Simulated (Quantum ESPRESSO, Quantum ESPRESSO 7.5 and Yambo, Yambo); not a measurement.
## Excitons of PbSe (Clausthalite): kernels and approximations

Wanted: excitons and ε₂ of PbSe (Clausthalite), with cost.

Main program and level: Quantum ESPRESSO 7.5 and Yambo 5.3.0; PBE and many-body steps on it, plane waves.

## (1) Starting point

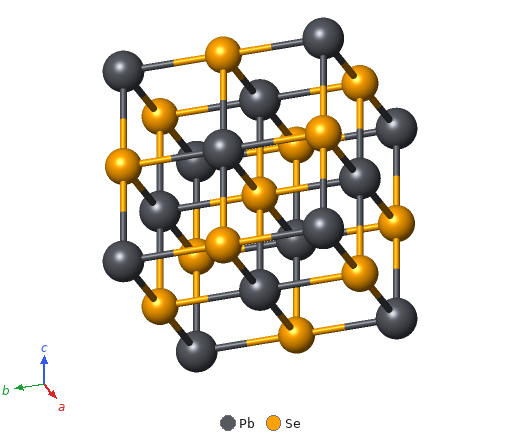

The starting structure, seen from a free direction (lead dark grey, selenium orange). This picture shows the conventional cell, with its axes. Some periodic images of atoms are drawn too.

The cell and positions come from the Crystallography Open Database and are kept as given unless a step says otherwise. Spin-orbit coupling is left out unless a step names it.

## (2) Empty states on the mesh, 4×4×4 mesh, 145 bands

This step: Quantum ESPRESSO 7.5; DFT, PBE, plane waves, norm-conserving pseudopotentials.

The sums over transitions need many empty states on a uniform mesh; this step solves for them.

Contents of pw.in:

```
&control
  calculation = 'nscf'
  prefix = 'x'
  outdir = 'o'
  pseudo_dir = 'pseudo'
/
&system
  ibrav = 0
  nat = 2
  ntyp = 2
  ecutwfc = 78.0
  nbnd = 145
  force_symmorphic = .true.
/
&electrons
  conv_thr = 1e-9
  electron_maxstep = 80
  diago_full_acc = .true.
  diago_thr_init = 5e-6
/
ATOMIC_SPECIES
  Pb 207.2 Pb.upf
  Se 78.971 Se.upf
CELL_PARAMETERS angstrom
  -0.0000000000 3.0606500000 3.0606500000
  3.0606500000 -0.0000000000 3.0606500000
  3.0606500000 3.0606500000 -0.0000000000
ATOMIC_POSITIONS crystal
  Pb 0.0000000000 0.0000000000 0.0000000000
  Se 0.5000000000 0.5000000000 0.5000000000
K_POINTS automatic
  4 4 4 0 0 0
```

On the command line:

```sh
> OMP_NUM_THREADS=1 mpirun -n 4 pw.x -nk 4 -in pw.in > pw.out
```

The log of the run:

```text
Program PWSCF v.7.5 starts

     This program is part of the open-source Quantum ESPRESSO suite
     for quantum simulation of materials; please cite
         "P. Giannozzi et al., J. Phys.:Condens. Matter 21 395502 (2009);
         "P. Giannozzi et al., J. Phys.:Condens. Matter 29 465901 (2017);
         "P. Giannozzi et al., J. Chem. Phys. 152 154105 (2020);
     in publications or presentations arising from this work. More details at

     Atomic positions and unit cell read from directory:
     o/x.save/

     Message from routine setup:
[...]
99.1048

          k =-0.3536-0.3536 0.3536 (  4476 PWs)   bands (ev):

[...]
59.4865  59.7300  60.4103  60.4103  63.1718  63.9199  63.9199  64.0063
     [... 7 further rows ...]
    98.3086  98.8722  98.8722  98.8915  98.8915  99.4041  99.6387  99.6388
    99.6388

          k = 0.3536 0.0000 0.0000 (  4552 PWs)   bands (ev):

     [... further k-points ...]

     highest occupied, lowest unoccupied level (ev):     9.4902    9.7875

     XML data file, pseudopotentials, collected wavefunctions

=------------------------------------------------------------------------------=
   JOB DONE.
=------------------------------------------------------------------------------=
```

Wall time 12 s (4 MPI ranks of Arm Neoverse V1, shared host); peak memory 0.43 GiB; 46 s of CPU time.

Numbers from this step:

```
gap                                                           : 0.2974 eV
k of the valence top                                          : 0, 0, -0.5
k of the conduction bottom                                    : 0, 0, -0.5
least direct gap                                              : 0.2974 eV
k points computed                                             : 8
lowest point of the top converged band, above the valence top : 89.6146 eV
```

On this mesh the gap is 0.297 eV.

The density comes from a self-consistent run that is not shown.

## (3) Conversion and set-up

This step: Yambo 5.3.0; conversion and set-up on PBE, plane waves, norm-conserving pseudopotentials.

The states are converted to the many-body program's format and the q mesh is built.

On the command line:

```sh
> (cd o/x.save; p2y > p2y.log; mv SAVE ../..); yambo > setup.log
```

The log of the run:

```text
 Yambo, version 5.3.0

 [02] CORE Variables Setup
 =========================

  [02.01] Unit cells
  ==================

  Cell kind             :  FCC
  Atoms in the cell     :  Pb  Se
  number of Pb atoms    :  1
  number of Se atoms    :  1

  List of atomic masses
  Mass of Pb    :  207.2000
  Mass of Se    :  78.97100

  List of atomic coordinates    : [cc]
  Pb1       :  0.000000  0.000000  0.000000  order 1
  Se1       :  5.783790  5.783790  5.783790  order 2

  Alat factors          :  5.783790  5.783790  5.783790 [a.u.]
  Direct lattice volume :  386.9614 [a.u.]
[...]
==========================================

 IBZ Q-points                                      :   8
 BZ  Q-points                                      :   64

 K/Q-points units:
 rlu = crystal or reduced units; cc = cartesian coordinates; iku = interal k-units

 Q [1]          [rlu]:  0.000000  0.000000  0.000000
 Q [2]          [rlu]: -0.51579E-17 -0.51579E-17  0.25000
 Q [3]          [rlu]:  0.10316E-16  0.10316E-16 -0.50000
[...]
Q [7]          [rlu]: -0.18607E-16 -0.50000     -0.50000
 Q [8]          [rlu]:  0.250000 -0.500000 -0.250000

  [03.01] X indexes
  =================

   [03.01.01] Sigma indexes
   ========================

 [06] Game Over & Game summary
```

## (4) Screening and self-energy, 4×4×4 mesh, 145 bands, screening to 129.3 eV

Now the one-shot GW correction: screening in the RPA, then the self-energy of the levels asked for.

This step: G0W0 on PBE, plane waves, norm-conserving pseudopotentials.

Contents of gw1.in:

```
HF_and_locXC
gw0
dyson
ppa
em1d
rim_cut
RandQpts= 1000000
RandGvec= 1 RL
EXXRLvcs= 78 Ry
VXCRLvcs= 312 Ry
Chimod= "HARTREE"
% BndsRnXp
 1 | 145 |
%
NGsBlkXp= 9.5 Ry
% LongDrXp
 1 | 1 | 1 |
%
% GbndRnge
 1 | 145 |
%
DysSolver= "n"
ExtendOut
PPAPntXp= 27.21138 eV
% QPkrange
 1 | 8 | 13 | 21 |
%
```

On the command line:

```sh
> OMP_NUM_THREADS=1 mpirun -n 4 yambo -F gw1.in -J gw1 -C gw1 > gw1.log
```

The log of the run:

```text
 Yambo, version 5.3.0

 [02] CORE Variables Setup
 =========================

  [... cell, symmetries and grids as in the set-up ...]

  [02.05] Energies & Occupations
  ==============================

  [X] === General ===
  [X] Electronic Temperature                        :  0.000000  0.000000 [eV K]
  [X] Bosonic    Temperature                        :  0.000000  0.000000 [eV K]
  [X] Finite Temperature mode                       : no
  [X] El. density                                   :  0.52318E+24 [cm-3]
[...]
Sx RL components                                 :   4621

   QP @ state[ 1 ] K range                          :   1   8
   QP @ state[ 1 ] b range                          :  13  21
   GF energies kind                                 : Perdew, Burke & Ernzerhof(X)+Perdew, Burke & Ernzerhof(C)
   GF WF`s kind                                     : Perdew, Burke & Ernzerhof(X)+Perdew, Burke & Ernzerhof(C)
   Xs energies kind                                 : Perdew, Burke & Ernzerhof(X)+Perdew, Burke & Ernzerhof(C)
   Xs WF`s kind                                     : Perdew, Burke & Ernzerhof(X)+Perdew, Burke & Ernzerhof(C)

 [11] Game Over & Game summary
```

Numbers from this step:

* G0W0 gap on the mesh: 0.7227 eV
* starting gap on the mesh: 0.2974 eV
* k of the valence top: 0, 0, -0.5
* k of the conduction bottom: 0, 0, -0.5
* least direct G0W0 gap on the computed points: 0.7227 eV

The gap on the mesh goes from 0.30 eV to 0.72 eV, a correction of +0.43 eV.

The gap opens by 0.425 eV; the next steps shift the empty bands rigidly by 0.425 eV.

## (5) Excitons

Light makes an electron and a hole together. The Bethe-Salpeter equation adds their screened attraction and their exchange, in a window of bands around the gap.

This step: Bethe-Salpeter equation on PBE with a scissors shift, plane waves, norm-conserving pseudopotentials.

Contents of bse3.in:

```
optics
bss
bse
em1s
dipoles
rim_cut
RandQpts= 1000000
RandGvec= 1 RL
Chimod= "HARTREE"
BSKmod= "SEX"
BSEmod= "resonant"
BSSmod= "d"
BSENGexx= 30 Ry
BSENGBlk= 6 Ry
% BSEQptR
 1 | 1 |
%
% BSEBands
 13 | 21 |
%
% BEnRange
 0 | 6 | eV
%
% BDmRange
 0.1 | 0.1 | eV
%
BEnSteps= 121
% BLongDir
 1 | 0 | 0 |
%
% BndsRnXs
 1 | 75 |
%
NGsBlkXs= 6 Ry
% LongDrXs
 1 | 1 | 1 |
%
% KfnQP_E
 0.425 | 1.0 | 1.0 |
%
WRbsWF
```

On the command line:

```sh
> OMP_NUM_THREADS=1 mpirun -n 4 yambo -F bse3.in -J bse3 -C bse3 > bse3.log
```

The log of the run:

```text
 Yambo, version 5.3.0

 [02] CORE Variables Setup
 =========================

  [... cell, symmetries and grids as in the set-up ...]

  [02.05] Energies & Occupations
  ==============================

  [X] === General ===
  [X] Electronic Temperature                        :  0.000000  0.000000 [eV K]
  [X] Bosonic    Temperature                        :  0.000000  0.000000 [eV K]
  [X] Finite Temperature mode                       : no
  [X] El. density                                   :  0.52318E+24 [cm-3]
  [X] Fermi Level                                   :  9.490181 [eV]

  [X] === Gaps and Widths ===
  [X] Conduction Band Min                           :  0.297358 [eV]
  [X] Valence Band Max                              :  0.000000 [eV]
  [X] Filled Bands                                  :  15
  [X] Empty Bands                                   :   16  145
  [X] Direct Gap                                    :  0.297358 [eV]
  [X] Direct Gap localized at k                     :  3
  [X] Indirect Gap                                  :  0.297358 [eV]
  [X] Indirect Gap between kpts                     :  3  3
  [X] Last valence band width                       :  3.228433 [eV]
  [X] 1st conduction band width                     :  4.417936 [eV]

 [03] Transferred momenta grid and indexing
 ==========================================

 [BZ sampling] Q-grid is User defined and/or read from the database

 IBZ Q-points                                      :   8
 BZ  Q-points                                      :   64

 K/Q-points units:
 rlu = crystal or reduced units; cc = cartesian coordinates; iku = interal k-units

 Q [1]          [rlu]:  0.000000  0.000000  0.000000
 Q [2]          [rlu]: -0.51579E-17 -0.51579E-17  0.25000
 Q [3]          [rlu]:  0.10316E-16  0.10316E-16 -0.50000
 Q [4]          [rlu]:  0.93036E-17  0.25000      0.25000
 Q [5]          [rlu]:  0.22598E-16  0.25000      0.50000
 Q [6]          [rlu]:  0.10316E-16  0.25000     -0.25000
 Q [7]          [rlu]: -0.18607E-16 -0.50000     -0.50000
 Q [8]          [rlu]:  0.250000 -0.500000 -0.250000

  [03.01] X + BSE indexes
  =======================

   [03.01.01] Sigma indexes
   ========================

 [04] Coloumb potential Random Integration (RIM)
 ===============================================

  [04.01] RIM initialization
  ==========================

  * Diagonal components only detected *

  8 x (sBL volume)        :  0.080128 [a.u.]
  sBZ random points       :  1000000
  Points outside the sBZ  :   7987327
  RL volume               :  0.641021 [a.u.]
  Integrated volume       :  0.642038 [a.u.]

  [04.02] RIM integrals
  =====================

  Gamma point sphere radius             :  0.078201 [a.u.]
  Points outside the sphere             :   799513
  [Int_sBZ(q=0) 1/q^2]*(Vol_sBZ)^(-1/3) =:  7.764325
                                 should be <:  7.795600

  Summary of Coulomb integrals for non-metallic bands |Q|[au] RIM/Bare

  Q [1] 0.100000E-4 0.995988 * Q [2] 0.235200 1.066323
  Q [4] 0.271586 1.065367 * Q [6] 0.384081 1.027419
  Q [5] 0.450374 1.020609 * Q [3] 0.470401 1.018019
  Q [7] 0.543172 1.014680 * Q [8] 0.607285 1.011727

 [WARNING] [Xs] User bands 1-75 break level degeneracy

 [WARNING] [BS] User bands 13-21 break level degeneracy

 [05] External/Internal QP corrections
 =====================================

 [QP_apply] Action to be applied: USER defined scissor

  [05.01]  QP corrections report
  ==============================

  [K+QP] === General ===
  [K+QP] Electronic Temperature                     :  0.000000  0.000000 [eV K]
  [K+QP] Bosonic    Temperature                     :  0.000000  0.000000 [eV K]
  [K+QP] Finite Temperature mode                    : no
  [K+QP] El. density                                :  0.52318E+24 [cm-3]
  [K+QP] Fermi Level                                :  0.000000 [eV]

  [K+QP] === Gaps and Widths ===
  [K+QP] Conduction Band Min                        :  0.722358 [eV]
  [K+QP] Valence Band Max                           :  0.000000 [eV]
  [K+QP] Filled Bands                               :  15
  [K+QP] Empty Bands                                :   16  145
  [K+QP] Direct Gap                                 :  0.722358 [eV]
  [K+QP] Direct Gap localized at k                  :  3
  [K+QP] Indirect Gap                               :  0.722358 [eV]
  [K+QP] Indirect Gap between kpts                  :  3  3
  [K+QP] Last valence band width                    :  3.228433 [eV]
  [K+QP] 1st conduction band width                  :  4.417936 [eV]

  [coarse-grid] Minimum Bare Gap        [ev]:  0.297358
  [coarse-grid] Minimum Gap Correction  [ev]:  0.425000

  Eqp @ K [1]
  -47.27964 -47.27964 -47.27719 -47.27719 -47.27719 -16.81991 -16.81991 -16.81991
  -16.81430 -16.81430 -13.59492  -6.30817  -1.86858  -1.86858  -1.86858   5.14029
   5.140294  5.140294  6.958101  6.958101  6.958101  8.699071  8.791951  9.447095
    9.44709  20.86395  20.86395  20.86395  22.49962  22.49962  22.49962  23.37828
  Eqp @ K [2]
  -47.27948 -47.27948 -47.27711 -47.27708 -47.27708 -16.82775 -16.82775 -16.81815
  -16.80235 -16.80235 -13.15243  -7.56963  -1.71105  -1.71105  -1.04441   2.59446
[...]
Eqp @ K [3]
[...]
Eqp @ K [4]
[...]
Eqp @ K [5]
[...]
[... 2 further k-points ...]
  Eqp @ K [8]
[...]
-16.80753 -16.77518 -12.13179  -8.01556  -4.22622  -4.22622  -0.79114   2.31474
    5.39188   5.39188   8.16904   8.16904  12.28782  13.16324  13.17065  14.22952
   14.22952  16.45181  16.96289  18.29516  18.69721  18.69721  20.84279  21.15652

 [06] Dipoles
 ============

  [06.01] Setup: observables and procedures
  =========================================

  [WARNING] [r,Vnl^pseudo] included in position and velocity dipoles.

  [WARNING] In case H contains other non local terms, these are neglected

 [07] Static Dielectric Matrix
 =============================

 [WR./bse3//ndb.em1s]------------------------------------------------------------
  Brillouin Zone Q/K grids (IBZ/BZ)                :    8   64    8   64
  RL vectors                                       :   5577 [WF]
  Coulomb cutoff potential                         : none
  Electronic Temperature                           :  0.000000 [K]
  Bosonic    Temperature                           :  0.000000 [K]
  Static diel. fun.  energies                      : Perdew, Burke & Ernzerhof(X)+Perdew, Burke & Ernzerhof(C)
  wavefunctions                                    : Perdew, Burke & Ernzerhof(X)+Perdew, Burke & Ernzerhof(C)
  Global Gauge                                     : length
  X matrix size                                    :  137
  X band range                                     :    1   75
  X e/h energy range                               : -1.000000 -1.000000 [eV]
  X Time ordering                                  : T
  X Hxc Kernel                                     : HARTREE
  X Drude frequency                                :  0.000000  0.000000
  X poles                                          :  100.0000 [o/o]
  RL vectors in the sum                            :   5577
  [r,Vnl] included                                 : yes
  Field direction                                  :  0.577350E-5  0.577350E-5  0.577350E-5
  BZ energy Double Grid                            : no
  BZ energy DbGd points                            : 0
  BZ Q point size factor                           : -1.000000
  X Optical Averaged directions                    : none

 [08] Bethe Salpeter Equation driver
 ===================================

  [08.01] Bethe Salpeter Equation @q1
  ===================================

   [08.01.01] Transition pre-analysis @q1
   ======================================

   [08.01.02] Transition Groups build-up @q1
   =========================================

   [BSK] Transition groups (total):  16
   [BSK] Size (resonant):  1152
   [BSK]         (total):  1152
   [BSK] N. of matrices :  1

   [08.01.03] Loading Dipoles @q1
   ==============================

   [08.01.04] Independent Particles properties @q1
   ===============================================

   ==========================================================

   [BSE] Exchange components :  1139
   [BSE] Correlation components :   137   459

    [08.01.05.01] Screened interaction header I/O
    =============================================

    [08.01.05.02] Main kernel loop
    ==============================

    [08.01.05.03] Wave-Function Phases
    ==================================

    [BSE] WF phases found       :  47.97454 [o/o]

   [08.01.06] BSE solver(s) @q1
   ============================

   [08.01.07] Diago Solver @q1
   ===========================

 [11] Game Over & Game summary
```

Numbers from this step:

* transitions in the window: 1152
* direct gap of the transition levels: 0.7224 eV
* lowest state: 0.7217 eV
* first strong exciton (over a fiftieth of the strongest listed): 0.7252 eV
* binding of the lowest state below the direct gap: 6.65e-4 eV
* Coulomb term of one mesh cell: 0.03190 eV

The binding is 0.021 times the screened Coulomb term of one mesh cell (0.03 eV), so it is not shown settled.

The lowest state lies at 0.722 eV, 0.001 eV under the direct gap.

Lines within 3 meV are set at the lowest of them, and the highest group, which the list may cut short, is left out; lines within 3 meV are set at the lowest of them, and the highest group, which the list may cut short, is left out. Lines of the exciton spectrum (strongest = 100):

| position (eV) | lines merged | strength, relative |
| --- | --- | --- |
| 0.722 | 1 | 0.0 |
| 0.725 | 3 | 100 |
| 2.101 | 3 | 54 |
| 2.111 | 3 | 0.0 |
| 2.122 | 2 | 0.0 |
| 2.160 | 3 | 32 |
| 2.178 | 3 | 0.0 |

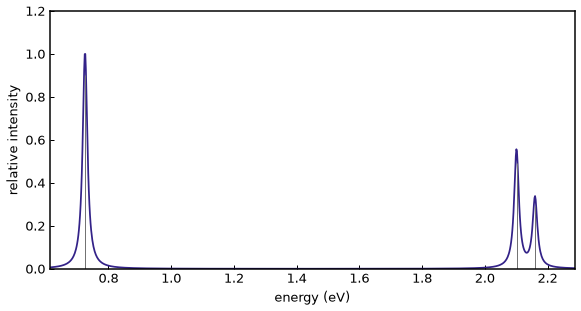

The exciton spectrum, broadened with Lorentzians of width 0.018 eV; bars mark the lines.

The ε₂ has structure finer than the step of the table below, so its rows give means over 0.25 eV, whole bins alone (the curve runs from 0 to 6 eV). Peaks (eV: height): BSE 0.750: 134, 2.100: 113, 3.100: 49.5; no electron-hole interaction 0.700: 130, 2.150: 98.1, 3.400: 60.8.

Field along x; broadening 0.1 eV; transition window only. Limits: finite bands, cutoff and mesh; exchange with frozen shells missing; mesh may overstate the screening; no spin-orbit coupling; exciton not shown settled in the k mesh. Table of ε₂ by photon energy; means over each step:

| photon energy (eV) | BSE | no electron-hole interaction |
| --- | --- | --- |
| 0.25 | 7.01 | 6.76 |
| 0.50 | 30.7 | 30.1 |
| 0.75 | 98.9 | 94.2 |
| 1.00 | 21.5 | 20.1 |
| 1.25 | 7.30 | 6.70 |
| 1.50 | 6.14 | 5.30 |
| 1.75 | 11.6 | 8.93 |
| 2.00 | 61.0 | 43.6 |
| 2.25 | 60.5 | 60.0 |
| 2.50 | 20.6 | 19.2 |
| 2.75 | 13.8 | 12.0 |
| 3.00 | 32.7 | 25.0 |
| 3.25 | 39.3 | 40.9 |
| 3.50 | 26.4 | 43.3 |
| 3.75 | 9.36 | 14.4 |
| 4.00 | 5.54 | 6.95 |
| 4.25 | 11.0 | 14.4 |
| 4.50 | 6.07 | 10.8 |
| 4.75 | 2.37 | 3.66 |
| 5.00 | 4.50 | 6.80 |
| 5.25 | 2.51 | 3.25 |
| 5.50 | 1.70 | 1.65 |
| 5.75 | 2.77 | 2.71 |

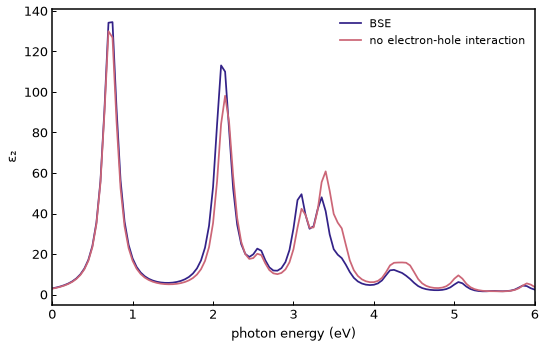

ε₂ against photon energy.

The program warns that the window of bands cuts a degenerate level, which breaks the symmetry of states and spectrum.

(Part 1 of 3 ends here.)

[Paths, hosts, dates, memory and timing lines, banners, echoed tables and standing remarks are left out of the program output.]

[Logs are printed without paths, hosts, clocks, repeated set-up lines and the standing remarks that a program may print on its own settings, such as how far it seeks lower states.]

[Runs of the session that timed out or met a known fault of the program may be left out.]

[Hosts, paths, dates, database ids (printed as entryN), source tags and the programs' standing remarks are cut or masked in the printed files.]
